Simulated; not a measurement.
# Which axis? Three views of SrZrO₃

SrZrO₃ (space group P4/mbm, No. 127); a = 5.741 Å and c = 4.168 Å. This is the relaxed structure, by PBEsol.

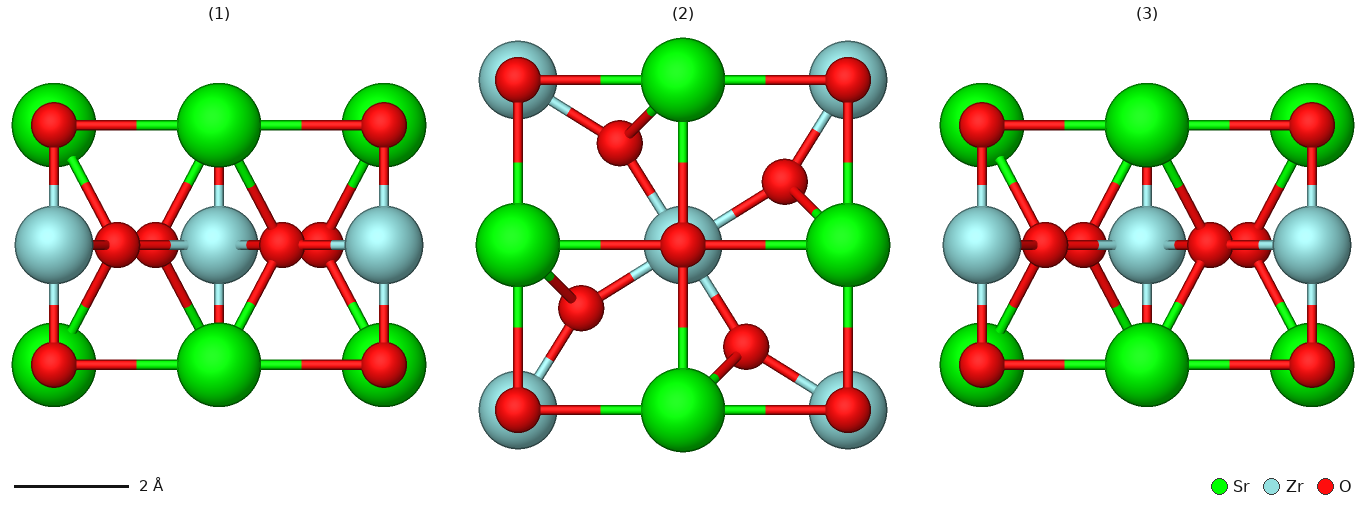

**Which panel looks down c?** Panel (2). Down c the outline of a tetragonal cell is a square, 5.74 Å on a side. The other two show rectangles of 5.74 by 4.17 Å.

Atoms that lie behind one another merge in such a view: the 27 balls drawn show at 13 places down a, 13 places down b and 13 places down c.

Whether SrZrO₃ takes this structure at room conditions isn't tested here.

Measured cost: 28 s on 4 threads of Arm Neoverse V1, shared host (cell relaxation, PBEsol, SrZrO3, 10 atoms, k-mesh 4×4×6, cutoff 600 eV).
